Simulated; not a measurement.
# Run report: Al₂₃HO₃₆ (charge −1), geometry relaxation (part 1 of 4)

The run: geometry relaxation of Al₂₃HO₃₆ (defect cell, 60 atoms in the cell, total charge −1). Method and program: DFT PBE, scalar-relativistic, plane waves, PAW, spin-polarised.

The structure derives from an entry of the Crystallography Open Database.

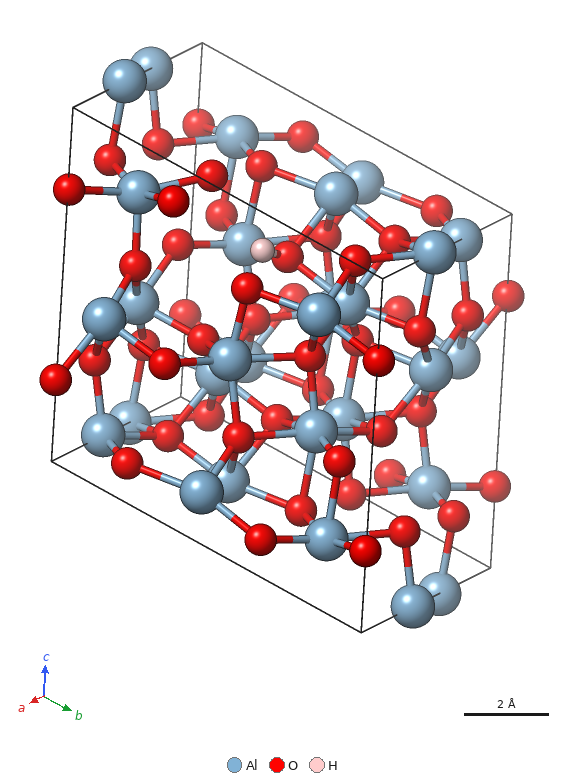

*The starting structure (ball-and-stick view of the cell of the calculation, seen slightly off an axis). An atom can appear more than once, as a periodic image.*

Near neighbours in the periodic cell (some may lie outside the picture): Al has 6 O at 1.80 to 2.10 Å; O has 4 Al at 1.85 to 2.10 Å; O has 3 Al at 1.80 to 1.91 Å; O has 3 Al at 1.90 to 2.02 Å and 1 H at 0.99 Å; H has 1 O at 0.99 Å.

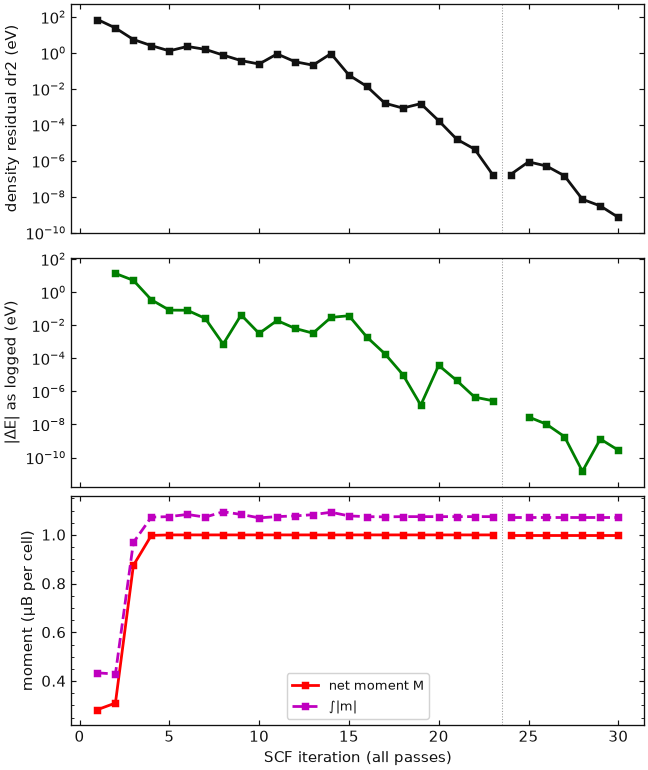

*Convergence of the self-consistent field: density residual dr2, size of the energy change and magnetic moment against the SCF iteration. The dotted lines part the SCF passes of the relaxation: geometry steps, rejected trials and re-solves on a re-selected basis.*

The passes take 23 and 7 iterations. The net moment goes from 0.3 to 1.0 μB per cell.

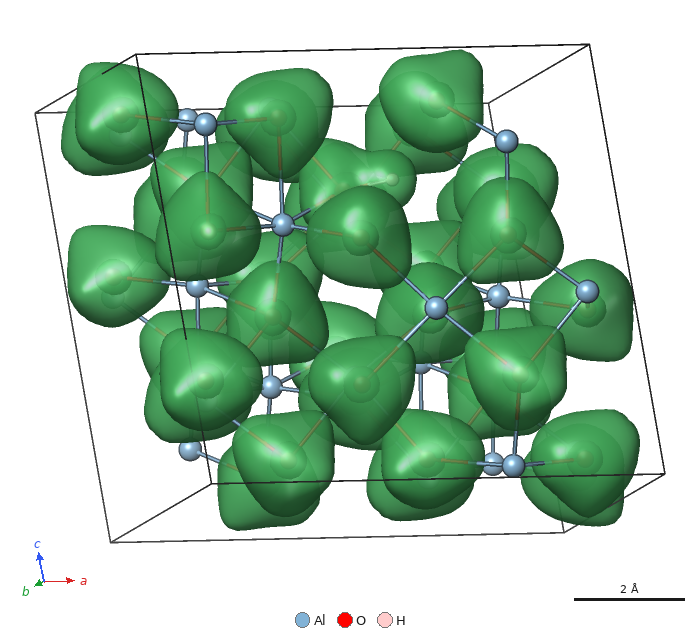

*Isosurface of the ELF at 0.65 (green), seen at an oblique angle. Only the valence region is drawn (cores and ρ < 0.01 e/Å³ removed). Sticks mark near contacts. The outline is the calculation cell.*

Values along the shortest contacts: O–H (0.99 Å): the ELF climbs to about 1 towards the hydrogen, as it does in any bond to H (a covalent bond by its length). Al–O (1.80 Å): the ELF is about 0.85 at the midpoint. In a PAW calculation such maps are meaningful between the atoms, not at the nuclei.

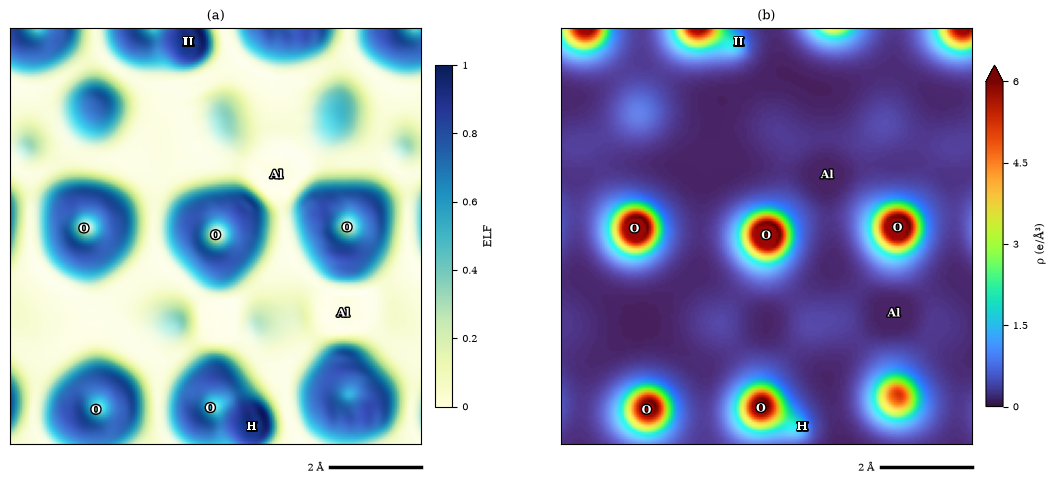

*(a) electron localisation function; (b) valence pseudo-density on the (001) plane of the calculation cell.*

Atoms in the plane: Al, O and H. O–H (0.99 Å): the density is about 3.7 e/Å³ at the midpoint; the ELF climbs to about 1 towards the hydrogen; a covalent bond by its length. Al–O (1.88 Å): the density is about 0.63 e/Å³ at the midpoint; the ELF is about 0.85 at the midpoint. Al–O (1.90 Å): ρ is about 0.59 e/Å³ halfway; the ELF is about 0.80 at the midpoint. Al–O (1.96 Å): the density is about 0.52 e/Å³ at the midpoint; the ELF is about 0.80 at the midpoint. Away from the nuclei the density in this plane falls to 0.03 e/Å³ at its lowest.

The input that produced these results follows, with the program's output.

## Input
```yaml
crystal:
  lattice:
    - [-7.213064112, 4.1644645068, 0.0]
    - [-2.404354704, -6.940774178, 4.3744984142]
    - [4.808709408, 5.5526193423, 4.3744984143]
  atoms:
    - { symbol: Al, position: [0.1741090749, 0.5271440494, 0.52912386] }
    - { symbol: Al, position: [0.1731361556, 0.193532985, 0.8592647872] }
    - { symbol: Al, position: [0.6779996063, 0.0305425047, 0.0304550925] }
    - { symbol: Al, position: [0.1772565318, 0.8614972263, 0.1939142382] }
    - { symbol: Al, position: [0.67587489, 0.6935547299, 0.3617905062] }
    - { symbol: Al, position: [0.5795910593, 0.0728455011, 0.4061461529] }
    - { symbol: Al, position: [0.0744631958, 0.2226623729, 0.2223814189] }
    - { symbol: Al, position: [0.0727167889, 0.8884628562, 0.554804315] }
    - { symbol: Al, position: [0.5761165697, 0.7299964269, 0.7225048829] }
    - { symbol: Al, position: [0.0697594525, 0.5528737929, 0.8856825073] }
    - { symbol: Al, position: [0.5737448395, 0.3872987434, 0.05394476] }
    - { symbol: Al, position: [0.8224738982, 0.8044145604, 0.1372158353] }
    - { symbol: Al, position: [0.3249255345, 0.9720055623, 0.9724580089] }
    - { symbol: Al, position: [0.3239443095, 0.6382395592, 0.3049425906] }
    - { symbol: Al, position: [0.81641473, 0.4660219633, 0.480985199] }
    - { symbol: Al, position: [0.3298790697, 0.2985913441, 0.6359844958] }
    - { symbol: Al, position: [0.8171718464, 0.1486564361, 0.7987494576] }
    - { symbol: Al, position: [0.9268728617, 0.1090430186, 0.4412382034] }
    - { symbol: Al, position: [0.4239682917, 0.2759862154, 0.2754024275] }
    - { symbol: Al, position: [0.4238141895, 0.942475678, 0.609181779] }
    - { symbol: Al, position: [0.9281308645, 0.7794770184, 0.7783394707] }
    - { symbol: Al, position: [0.4225659563, 0.6124383721, 0.946825506] }
    - { symbol: Al, position: [0.9227478503, 0.445030622, 0.1141690634] }
    - { symbol: O, position: [0.9710327283, 0.6571274334, 0.0914395143] }
    - { symbol: O, position: [0.4718539874, 0.823098175, 0.924776362] }
    - { symbol: O, position: [0.4694540606, 0.4889146656, 0.2562896979] }
    - { symbol: O, position: [0.9728160855, 0.3242172257, 0.4277442636] }
    - { symbol: O, position: [0.4581971885, 0.142032234, 0.581801503] }
    - { symbol: O, position: [0.9703053222, 0.9921127921, 0.7590794541] }
    - { symbol: O, position: [0.7776870552, 0.8236999157, 0.9249171582] }
    - { symbol: O, position: [0.2767934368, 0.9893098402, 0.759151467] }
    - { symbol: O, position: [0.2762113304, 0.6560268085, 0.0921724824] }
    - { symbol: O, position: [0.7778180204, 0.4926963655, 0.2658255929] }
    - { symbol: O, position: [0.2786229719, 0.3242740841, 0.4265098304] }
    - { symbol: O, position: [0.7817951527, 0.1394378221, 0.5806562138] }
    - { symbol: O, position: [0.6236485006, 0.6414381592, 0.1029463832] }
    - { symbol: O, position: [0.1272531337, 0.8138853583, 0.9420704143] }
    - { symbol: O, position: [0.1245956102, 0.4762488376, 0.2726262341] }
    - { symbol: O, position: [0.6207018364, 0.3024886381, 0.4209367077] }
    - { symbol: O, position: [0.1256192211, 0.1420486423, 0.6044645266] }
    - { symbol: O, position: [0.6239738147, 0.9781844746, 0.7725513012] }
    - { symbol: O, position: [0.5273095282, 0.5136425478, 0.7399933503] }
    - { symbol: O, position: [0.0304929818, 0.6780455834, 0.5735068644] }
    - { symbol: O, position: [0.0277716646, 0.3425307991, 0.9056164056] }
    - { symbol: O, position: [0.5255870812, 0.1731169583, 0.0688915124] }
    - { symbol: O, position: [0.029281116, 0.0094359892, 0.2403736714] }
    - { symbol: O, position: [0.5266742718, 0.8396882781, 0.4054997734] }
    - { symbol: O, position: [0.725677212, 0.3397505033, 0.9212930204] }
    - { symbol: O, position: [0.2255947987, 0.5097521144, 0.7416837531] }
    - { symbol: O, position: [0.2212502563, 0.1771028951, 0.0733800011] }
    - { symbol: O, position: [0.7222722081, 0.0070259377, 0.238376154] }
    - { symbol: O, position: [0.2177887882, 0.8370528452, 0.4039695097] }
    - { symbol: O, position: [0.7200908887, 0.6772381108, 0.574562095] }
    - { symbol: O, position: [0.8862562217, 0.5342565013, 0.7264481871] }
    - { symbol: O, position: [0.3744131802, 0.6884897792, 0.5607195525] }
    - { symbol: O, position: [0.37504793, 0.3553100884, 0.8916527678] }
    - { symbol: O, position: [0.8764899833, 0.1888396873, 0.0634049127] }
    - { symbol: O, position: [0.3744930468, 0.0218460417, 0.2254010719] }
    - { symbol: O, position: [0.8757737035, 0.8507999082, 0.3890045738] }
    - { symbol: H, position: [0.6309836615, 0.4747693457, 0.7588132426], spin: 3.0 }
  host:
    lattice:
      - [2.404354704, 1.3881548356, 4.3744984143]
      - [-2.404354704, 1.3881548356, 4.3744984143]
      - [0.0, -2.7763096712, 4.3744984143]
    atoms:
      - { symbol: Al, position: [0.3521453522, 0.3521453522, 0.3521453522] }
      - { symbol: Al, position: [0.1478546478, 0.1478546478, 0.1478546478] }
      - { symbol: Al, position: [0.6478546478, 0.6478546478, 0.6478546478] }
      - { symbol: Al, position: [0.8521453522, 0.8521453522, 0.8521453522] }
      - { symbol: O, position: [0.5561715155, 0.9438284845, 0.25] }
      - { symbol: O, position: [0.25, 0.5561715155, 0.9438284845] }
      - { symbol: O, position: [0.9438284845, 0.25, 0.5561715155] }
      - { symbol: O, position: [0.4438284845, 0.0561715155, 0.75] }
      - { symbol: O, position: [0.75, 0.4438284845, 0.0561715155] }
      - { symbol: O, position: [0.0561715155, 0.75, 0.4438284845] }
total_charge: -1
basis:
  ecutwfc: 420
  xc_grid: 2
kpoints:
  mp_grid: { grid: [2, 2, 2], shift: [0.5, 0.5, 0.5] }
hamiltonian:
  xc: pbe
scf:
  occupations: { method: gaussian, width: 0.01 }
output:
  forces: true
  stress: false
  eigenvalues: true
  populations: true
  charged_corrections:
    defect_position: [0.67607268, 0.36155136, 0.69488469]
    epsilon: [[10.1759, 0.0, 0.0], [0.0, 10.1759, 0.0], [0.0, 0.0, 12.5375]]
  write_density: true
  write_potential: true
  elf: true
  volumetric_format: npy
magnetization:
  spin_polarized: true
relax:
  adjacent_minimum: "off"
  f_tol: 0.025
  max_steps: 60
```

Run as:
```bash
dft run input.yaml --threads 8 --pin off --max-ram 22528MiB --backend cpu --events-out ev --progress --plain --runs-dir out
```

## Log
```
Engine: dft, aarch64-unknown-linux-gnu
Pseudopotentials: kind: paw
Pseudopotential: Al, paw, valence charge 3, recommended cutoff 420 eV (normal), Al.paw
Pseudopotential: O, paw, valence charge 6, recommended cutoff 420 eV (normal), O.paw
Pseudopotential: H, paw, valence charge 1, recommended cutoff 420 eV (normal), H.paw
Functional definition: PBE
  parameter kappa = 0.804
  parameter beta = 0.06672455060314922
  exchange = pbe_x(kappa = kappa, mu = beta*pi^2/3)
  correlation = pbe_c(beta = beta)
Crystal: 60 atoms, lattice volume = 525.614 Å³
Basis set: ecut = 420 eV, 10293 PW (Γ), exchange–correlation on 120×120×120 points (8 copies of the dense FFT grid, shifted against one another)
Bands: 205, of which v1, the nominal top of the filled ones, is band 144 counted from 1 (143 counted from 0)
Symmetry: 1 space group operations
Space group: P1 (ITA 1), of the structure as read, at distance tolerance 8.1e-5 Å
Magnetic group: BNS 1.1 (UNI 1), of the structure as read, at distance tolerance 8.1e-5 Å
k-points: 4 of 8 (time reversal used)
Non-local potential: Al, projectors of the file, l = 0: 2, l = 1: 2, l = 2: 1
Non-local potential: O, projectors of the file, l = 0: 2, l = 1: 2, l = 2: 1
Non-local potential: H, projectors of the file, l = 0: 2, l = 1: 1
PAW form: soft (Blöchl's): semilocal exchange-correlation on the pseudo side does not see the compensation charge
PAW one-centre angular grid: Al, 110 points (default); XC on 64 Gauss nodes
PAW one-centre angular grid: O, 110 points (default); XC on 64 Gauss nodes
PAW one-centre angular grid: H, 110 points (default); XC on 64 Gauss nodes
Initial density: superposition of atomic densities (chi_scale 0.1, normalization cell, long waves kept (reshape's long-wave potential 0.08 eV rms))
Starting moments: Σ|m| = 3 μB on 1 of 60 sites
Initial wavefunctions: pseudopotential atomic-orbital guess
Functional: x = pbe(κ = 0.804, μ = 0.2195149727645171), c = pbe(β = 0.06672455060314922)
```

Time and hardware: the PBE relaxation behind this (60 atoms in its input) took 65 s of wall time on 8 threads of Arm Neoverse V2, with a peak memory of 3.9 GiB. The machine was shared with other jobs. The program was a development build.
